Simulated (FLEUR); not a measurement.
## Magnetic state of MnGe from several starts

Aim: find out whether MnGe carries moments, and which collinear order costs least.

Calculated with FLEUR MaX-R8.1; PBE; all-electron FLAPW, Dirac cores, scalar-relativistic bands.

**What experiment says.**

“Magnetic ground state and spin fluctuations in MnGe chiral magnet as studied by Muon Spin Rotation” (2016, arxiv:1602.01756) quotes from earlier work for MnGe, B20 cubic (same polycrystalline sample, earlier work, 10 K): moment (ordered moment per Mn in the helical state) 1.83 μB [Ordered moment of the long-period helix at 10 K, from earlier neutron data; the …].

This is a report of a sequence of runs, with most program output left out.

## 1. Set-up

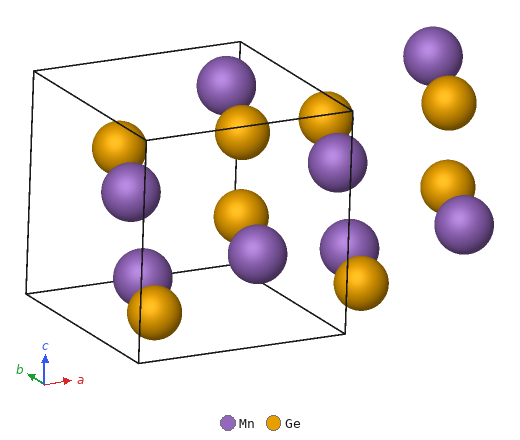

The starting structure, seen slightly off an axis (manganese purple, germanium orange). 2×1×1 cells are drawn.

Structure file:

```xyz
8
Lattice="4.7250 0.0000 0.0000 0.0000 4.7250 0.0000 0.0000 0.0000 4.7250" Properties=species:S:1:pos:R:3 pbc="T T T"
Mn    3.0104    0.6479    1.7146
Mn    0.6479    1.7146    3.0104
Mn    1.7146    3.0104    0.6479
Mn    4.0771    4.0771    4.0771
Ge    1.6177    3.9802    3.1073
Ge    3.9802    3.1073    1.6177
Ge    3.1073    1.6177    3.9802
Ge    0.7448    0.7448    0.7448
```

The cell comes from a database of computed structures and need not be the stable phase.

## 2. Run 1 (ferro ++++)

The parallel start is the test of whether parallel moments hold.

inpgen writes inp.xml from crystal.txt; cutoffs, mixing, functional, smearing and local orbitals are then set in the file. The k list default-1 (kpts.xml, not shown) is a Γ-centred 8×8×8 mesh; where the ranks do not divide the number of points, some are split in two of half the weight.

File inp.xml:

```
<?xml version="1.0" encoding="UTF-8" standalone="no"?>
<fleurInput fleurInputVersion="0.39">
   <comment>
      MnGe
   </comment>
   <calculationSetup>
      <cutoffs Kmax="3.69" Gmax="11.1" GmaxXC="11.1" numbands="0"/>
      <scfLoop itmax="90" minDistance="0.00002" maxIterBroyd="15" imix="Anderson" alpha="0.05" precondParam="0.0" spinf="2.0" sdNocoIR="T"/>
      <coreElectrons ctail="T" frcor="F" kcrel="0" coretail_lmax="0"/>
      <xcFunctional name="pbe" relativisticCorrections="F"/>
      <magnetism jspins="2"/>
      <soc l_soc="F" theta="0.0" phi="0.0" spav="F"/>
      <expertModes spex="0" secvar="F"/>
      <geometryOptimization l_f="F" forcealpha="1.0" forcemix="BFGS" epsdisp="0.00001" epsforce="0.00001"/>
      <ldaU l_linMix="F" mixParam="0.05" spinf="1.0"/>
   </calculationSetup>
   <cell>
      <bzIntegration valenceElectrons="116.0" mode="hist" fermiSmearingEnergy="0.00183747">
         <kPointListSelection listName="default-1"/>
         <xi:include xmlns:xi="http://www.w3.org/2001/XInclude" href="kpts.xml"> </xi:include>
      </bzIntegration>
      <xi:include xmlns:xi="http://www.w3.org/2001/XInclude" href="sym.xml"> </xi:include>
      <bulkLattice scale="1.0">
         <bravaisMatrix>
            <row-1>    8.9289617212969397     0.0000000000000000     0.0000000000000000</row-1>
            <row-2>    0.0000000000000000     8.9289617212969397     0.0000000000000000</row-2>
            <row-3>    0.0000000000000000     0.0000000000000000     8.9289617212969397</row-3>
         </bravaisMatrix>
      </bulkLattice>
   </cell>
   <atomSpecies>
      <species name="Manganese 3.501" element="Mn" atomicNumber="25">
         <mtSphere radius="2.22" gridPoints="735" logIncrement="0.016"/>
         <atomicCutoffs lmax="8" lnonsphr="6"/>
         <electronConfig flipSpins="F">
            <coreConfig>(1s1/2) (2s1/2) (2p1/2) (2p3/2)</coreConfig>
            <valenceConfig>(3s1/2) (3p1/2) (3p3/2) (4s1/2) (3d3/2) (3d5/2)</valenceConfig>
            <stateOccupation state="(3d3/2)" spinUp="1.2505" spinDown="0.7495"/>
            <stateOccupation state="(3d5/2)" spinUp="3.0" spinDown="0.0"/>
         </electronConfig>
         <energyParameters s="4" p="4" d="3" f="4"/>
         <lo type="SCLO" l="0" n="3" eDeriv="0"/>
         <lo type="SCLO" l="1" n="3" eDeriv="0"/>
      </species>
      <species name="Germanium (Ge)" element="Ge" atomicNumber="32">
         <mtSphere radius="2.22" gridPoints="735" logIncrement="0.017"/>
         <atomicCutoffs lmax="8" lnonsphr="6"/>
         <electronConfig flipSpins="F">
            <coreConfig>(1s1/2) (2s1/2) (2p1/2) (2p3/2) (3s1/2) (3p1/2) (3p3/2)</coreConfig>
            <valenceConfig>(4s1/2) (3d3/2) (3d5/2) (4p1/2) (4p3/2)</valenceConfig>
            <stateOccupation state="(4p1/2)" spinUp="0.333333" spinDown="0.333333"/>
            <stateOccupation state="(4p3/2)" spinUp="0.666667" spinDown="0.666667"/>
         </electronConfig>
         <energyParameters s="4" p="4" d="3" f="4"/>
      </species>
   </atomSpecies>
   <atomGroups>
      <atomGroup species="Manganese 3.501">
         <relPos label="                   1">-.3628881800 .1371118200 .3628881800</relPos>
         <relPos label="                   2">.1371118200 .3628881800 -.3628881800</relPos>
         <relPos label="                   3">.3628881800 -.3628881800 .1371118200</relPos>
         <relPos label="                   4">-.1371118200 -.1371118200 -.1371118200</relPos>
         <force calculate="T" relaxXYZ="TTT"/>
      </atomGroup>
      <atomGroup species="Germanium (Ge)">
         <relPos label="                   5">.3423633700 -.1576366300 -.3423633700</relPos>
         <relPos label="                   6">-.1576366300 -.3423633700 .3423633700</relPos>
         <relPos label="                   7">-.3423633700 .3423633700 -.1576366300</relPos>
         <relPos label="                   8">.1576366300 .1576366300 .1576366300</relPos>
         <force calculate="T" relaxXYZ="TTT"/>
      </atomGroup>
   </atomGroups>
   <output dos="F" band="F" slice="F">
      <bandDOS minEnergy="-.5*Htr" maxEnergy="0.5*Htr" sigma="0.015" storeEVData="T"/>
      <plotting iplot="0" polar="F">
         <plot TwoD="T" vec1="  1.0  0.0  0.0" vec2="  0.0  1.0  0.0" vec3="  0.0  0.0  1.0" zero="  0.0  0.0  0.0" file="plot"/>
      </plotting>
      <moessbauerParams electricFieldGradient="F" isomerShift="F" coreHyperfine="F" valenceHyperfine="F"/>
   </output>
</fleurInput>
```

File crystal.txt:

```
MnGe
&input film=F cartesian=F /
4.72500306000  0.00000000000  0.00000000000
0.00000000000  4.72500306000  0.00000000000
0.00000000000  0.00000000000  4.72500306000
1.8897261246
1.0 1.0 1.0

8
25 0.63711182000  0.13711182000  0.36288818000 : 3.501
25 0.13711182000  0.36288818000  0.63711182000 : 3.501
25 0.36288818000  0.63711182000  0.13711182000 : 3.501
25 0.86288818000  0.86288818000  0.86288818000 : 3.501
32 0.34236337000  0.84236337000  0.65763663000
32 0.84236337000  0.65763663000  0.34236337000
32 0.65763663000  0.34236337000  0.84236337000
32 0.15763663000  0.15763663000  0.15763663000

&kpt div1=8 div2=8 div3=8 gamma=T /
```

Command:

```bash
$ OMP_NUM_THREADS=1 inpgen -f crystal.txt > inpgen.log  # inp.xml is then edited as shown
$ OMP_NUM_THREADS=1 mpirun -n 4 fleur_MPI > fleur.log
```

Elapsed: 2.9 min, on 4 MPI ranks of Intel Xeon 6975P-C (Granite Rapids), shared host; peak memory 0.41 GiB.

Spin moment in the muffin-tin sphere by atom:

```csv
atom,spin moment in the muffin-tin sphere (μB)
Mn1,2.13
Mn2,2.13
Mn3,2.13
Mn4,2.13
Ge5,-0.12
Ge6,-0.12
Ge7,-0.12
Ge8,-0.12
```

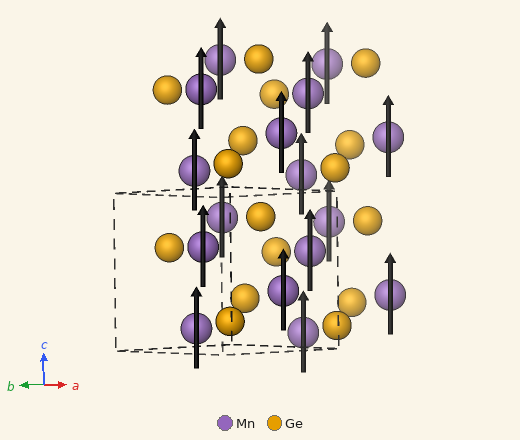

Spin moment in the muffin-tin sphere as arrows, the longest 2.13 μB. Up and down stand for the sign. Arrows give size and sign along the axis of quantisation, drawn up and down the page. 2×1×2 cells are drawn.

Numbers from this step:

```
free energy                                                       : -354590.8035 eV
program's band gap on this mesh (in a metal only a level spacing) : 0 eV
magnetization                                                     : 7.938 μB
final state                                                       : ferromagnetic, with opposed induced moments
```

After 25 cycles the largest moment stands at 2.13 μB.

## 3. Run 2 (antiferro ++--)

An opposed order shows whether neighbours prefer unlike signs.

Edit inp.xml of step 2 so:

```diff
@@ -44,2 +44,15 @@
       </species>
+      <species name="Manganese -3.501" element="Mn" atomicNumber="25">
+         <mtSphere radius="2.22" gridPoints="735" logIncrement="0.016"/>
+         <atomicCutoffs lmax="8" lnonsphr="6"/>
+         <electronConfig flipSpins="F">
+            <coreConfig>(1s1/2) (2s1/2) (2p1/2) (2p3/2)</coreConfig>
+            <valenceConfig>(3s1/2) (3p1/2) (3p3/2) (4s1/2) (3d3/2) (3d5/2)</valenceConfig>
+            <stateOccupation state="(3d3/2)" spinUp="0.7495" spinDown="1.2505"/>
+            <stateOccupation state="(3d5/2)" spinUp="0.0" spinDown="3.0"/>
+         </electronConfig>
+         <energyParameters s="4" p="4" d="3" f="4"/>
+         <lo type="SCLO" l="0" n="3" eDeriv="0"/>
+         <lo type="SCLO" l="1" n="3" eDeriv="0"/>
+      </species>
       <species name="Germanium (Ge)" element="Ge" atomicNumber="32">
@@ -60,2 +73,5 @@
          <relPos label="                   2">.1371118200 .3628881800 -.3628881800</relPos>
+         <force calculate="T" relaxXYZ="TTT"/>
+      </atomGroup>
+      <atomGroup species="Manganese -3.501">
          <relPos label="                   3">.3628881800 -.3628881800 .1371118200</relPos>
@@ -67,2 +83,5 @@
          <relPos label="                   6">-.1576366300 -.3423633700 .3423633700</relPos>
+         <force calculate="T" relaxXYZ="TTT"/>
+      </atomGroup>
+      <atomGroup species="Germanium (Ge)">
          <relPos label="                   7">-.3423633700 .3423633700 -.1576366300</relPos>
```

Edit crystal.txt of step 2 so:

```diff
@@ -11,4 +11,4 @@
 25 0.13711182000  0.36288818000  0.63711182000 : 3.501
-25 0.36288818000  0.63711182000  0.13711182000 : 3.501
-25 0.86288818000  0.86288818000  0.86288818000 : 3.501
+25 0.36288818000  0.63711182000  0.13711182000 : -3.501
+25 0.86288818000  0.86288818000  0.86288818000 : -3.501
 32 0.34236337000  0.84236337000  0.65763663000
```

The job ended after 14 min (4 MPI ranks; peak memory 0.97 GiB).

Spin moment in the muffin-tin sphere by atom:

```csv
atom,spin moment in the muffin-tin sphere (μB)
Mn1,1.85
Mn2,1.85
Mn3,-1.85
Mn4,-1.85
Ge5,0.00
Ge6,0.00
Ge7,0.00
Ge8,0.00
```

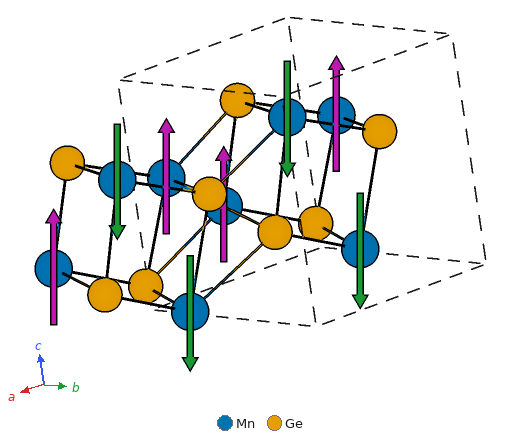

Spin moment in the muffin-tin sphere as arrows, the longest 1.85 μB. Up and down stand for the sign. Arrows give size and sign along the axis of quantisation, drawn up and down the page. The two directions have two colours. 2×1×1 cells are drawn.

Numbers from this step:

```
free energy                                                       : -354590.3921 eV
program's band gap on this mesh (in a metal only a level spacing) : 1.55e-6 eV
magnetization                                                     : 0 μB
final state                                                       : antiferromagnetic
```

It lies 103 meV a seeded atom over the first start, and its largest moment is 1.85 μB against 2.13 μB.

## 4. Start 3: ferri +++-

Reversing part of the moments tests the sign of the couplings between them.

Edit inp.xml of step 3 so:

```diff
@@ -73,2 +73,3 @@
          <relPos label="                   2">.1371118200 .3628881800 -.3628881800</relPos>
+         <relPos label="                   3">.3628881800 -.3628881800 .1371118200</relPos>
          <force calculate="T" relaxXYZ="TTT"/>
@@ -76,3 +77,2 @@
       <atomGroup species="Manganese -3.501">
-         <relPos label="                   3">.3628881800 -.3628881800 .1371118200</relPos>
          <relPos label="                   4">-.1371118200 -.1371118200 -.1371118200</relPos>
@@ -83,2 +83,3 @@
          <relPos label="                   6">-.1576366300 -.3423633700 .3423633700</relPos>
+         <relPos label="                   7">-.3423633700 .3423633700 -.1576366300</relPos>
          <force calculate="T" relaxXYZ="TTT"/>
@@ -86,3 +87,2 @@
       <atomGroup species="Germanium (Ge)">
-         <relPos label="                   7">-.3423633700 .3423633700 -.1576366300</relPos>
          <relPos label="                   8">.1576366300 .1576366300 .1576366300</relPos>
```

Edit crystal.txt of step 3 so:

```diff
@@ -11,3 +11,3 @@
 25 0.13711182000  0.36288818000  0.63711182000 : 3.501
-25 0.36288818000  0.63711182000  0.13711182000 : -3.501
+25 0.36288818000  0.63711182000  0.13711182000 : 3.501
 25 0.86288818000  0.86288818000  0.86288818000 : -3.501
```

Run time: 19 min. Hardware: 4 MPI ranks; peak memory 0.74 GiB.

The run stopped without converging, so none of its numbers is a property of the system.

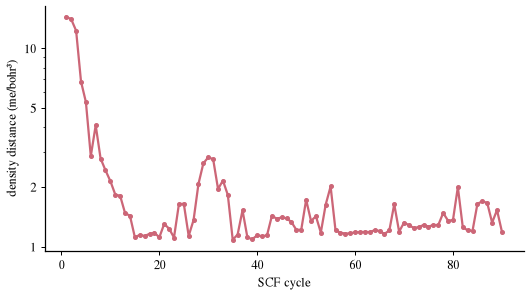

Distance of input and output densities by cycle.

After 90 cycles the density distance stands at 1.2 me/bohr³, above the threshold of 2e-05.

## 5. Order 4, typed as no spin polarisation

A spinless run gives the zero against which the gain from the moments is read.

Edit inp.xml of step 4 so:

```diff
@@ -10,3 +10,3 @@
       <xcFunctional name="pbe" relativisticCorrections="F"/>
-      <magnetism jspins="2"/>
+      <magnetism jspins="1"/>
       <soc l_soc="F" theta="0.0" phi="0.0" spav="F"/>
@@ -31,3 +31,3 @@
    <atomSpecies>
-      <species name="Manganese 3.501" element="Mn" atomicNumber="25">
+      <species name="Manganese (Mn)" element="Mn" atomicNumber="25">
          <mtSphere radius="2.22" gridPoints="735" logIncrement="0.016"/>
@@ -37,17 +37,4 @@
             <valenceConfig>(3s1/2) (3p1/2) (3p3/2) (4s1/2) (3d3/2) (3d5/2)</valenceConfig>
-            <stateOccupation state="(3d3/2)" spinUp="1.2505" spinDown="0.7495"/>
-            <stateOccupation state="(3d5/2)" spinUp="3.0" spinDown="0.0"/>
-         </electronConfig>
-         <energyParameters s="4" p="4" d="3" f="4"/>
-         <lo type="SCLO" l="0" n="3" eDeriv="0"/>
-         <lo type="SCLO" l="1" n="3" eDeriv="0"/>
-      </species>
-      <species name="Manganese -3.501" element="Mn" atomicNumber="25">
-         <mtSphere radius="2.22" gridPoints="735" logIncrement="0.016"/>
-         <atomicCutoffs lmax="8" lnonsphr="6"/>
-         <electronConfig flipSpins="F">
-            <coreConfig>(1s1/2) (2s1/2) (2p1/2) (2p3/2)</coreConfig>
-            <valenceConfig>(3s1/2) (3p1/2) (3p3/2) (4s1/2) (3d3/2) (3d5/2)</valenceConfig>
-            <stateOccupation state="(3d3/2)" spinUp="0.7495" spinDown="1.2505"/>
-            <stateOccupation state="(3d5/2)" spinUp="0.0" spinDown="3.0"/>
+            <stateOccupation state="(3d3/2)" spinUp="1.000000" spinDown="1.000000"/>
+            <stateOccupation state="(3d5/2)" spinUp="1.500000" spinDown="1.500000"/>
          </electronConfig>
@@ -70,3 +57,3 @@
    <atomGroups>
-      <atomGroup species="Manganese 3.501">
+      <atomGroup species="Manganese (Mn)">
          <relPos label="                   1">-.3628881800 .1371118200 .3628881800</relPos>
@@ -74,5 +61,2 @@
          <relPos label="                   3">.3628881800 -.3628881800 .1371118200</relPos>
-         <force calculate="T" relaxXYZ="TTT"/>
-      </atomGroup>
-      <atomGroup species="Manganese -3.501">
          <relPos label="                   4">-.1371118200 -.1371118200 -.1371118200</relPos>
@@ -84,5 +68,2 @@
          <relPos label="                   7">-.3423633700 .3423633700 -.1576366300</relPos>
-         <force calculate="T" relaxXYZ="TTT"/>
-      </atomGroup>
-      <atomGroup species="Germanium (Ge)">
          <relPos label="                   8">.1576366300 .1576366300 .1576366300</relPos>
```

Edit crystal.txt of step 4 so:

```diff
@@ -9,6 +9,6 @@
 8
-25 0.63711182000  0.13711182000  0.36288818000 : 3.501
-25 0.13711182000  0.36288818000  0.63711182000 : 3.501
-25 0.36288818000  0.63711182000  0.13711182000 : 3.501
-25 0.86288818000  0.86288818000  0.86288818000 : -3.501
+25 0.63711182000  0.13711182000  0.36288818000
+25 0.13711182000  0.36288818000  0.63711182000
+25 0.36288818000  0.63711182000  0.13711182000
+25 0.86288818000  0.86288818000  0.86288818000
 32 0.34236337000  0.84236337000  0.65763663000
```

The job ended after 64 s (4 MPI ranks; peak memory 0.33 GiB).

This step gave:

* free energy: -354590.0471 eV
* program's band gap on this mesh (in a metal only a level spacing): 0.007358 eV
* final state: non-magnetic (no spin polarisation)

It lies 189 meV a seeded atom over the first start.

## 6. Ranking

Free energies are divided by the number of seeded atoms.

Orders:

```csv
start,final state,typed order kept,energy over the lowest (meV a seeded atom),largest sphere moment (μB),net moment (μB a primitive cell),mesh matched,CPU time (s)
ferro ++++,"ferromagnetic, with opposed induced moments",yes,0,2.126,7.938,yes,694.4
antiferro ++--,antiferromagnetic,yes,102.8,1.85,0,yes,3356
no spin polarisation,non-magnetic,-,189.1,0,0,yes,257.1
```

## 7. Summary of results

```
lowest state found                 : ferromagnetic (typed ferro ++++)
largest site spin moment           : 2.13 μB
next finished state                : antiferromagnetic, 103 meV a seeded atom higher
energy gained by spin polarisation : 189 meV a seeded atom
```

In words: The lowest state found is ferromagnetic, reached from the start ferro ++++, with moments up to 2.13 μB. The next finished state costs 103 meV a seeded atom. 1 start gave no converged result and is missing from the ranking; a lower order may hide there. Only 4 starts were tried; other patterns of signs, canted and longer-period orders were not. With 4 seeded atoms in the first cell, sign patterns within that cell may remain untried. Computed site moments are spin alone, inside the muffin-tin sphere; measured ones also hold the orbital part and what lies outside the sphere, and fluctuations can lower them.

Comparison with the measured values:

| quantity | measured | PBE |
| --- | --- | --- |
| moment (Mn) (μB) | 1.83 | 2.13 (+16.2 %) |

Measured values from arxiv:1602.01756 (2016).

How well it matches: The moment is off by +16.2 %. No cell relaxation is part of this session.

[Logs and program files are shortened in this print: banners, set-up blocks, solver, clock and traceback lines can be left out without a mark of their own.]

[Logs are printed without paths, hosts, clocks, repeated set-up lines and the standing remarks that a program may print on its own settings, such as how far it seeks lower states.]

[Hosts, paths, dates, database ids (printed as entryN), source tags and the programs' standing remarks are cut or masked in the printed files.]

[Where a cell is said to come from a database of computed structures, the database is the Materials Project.]
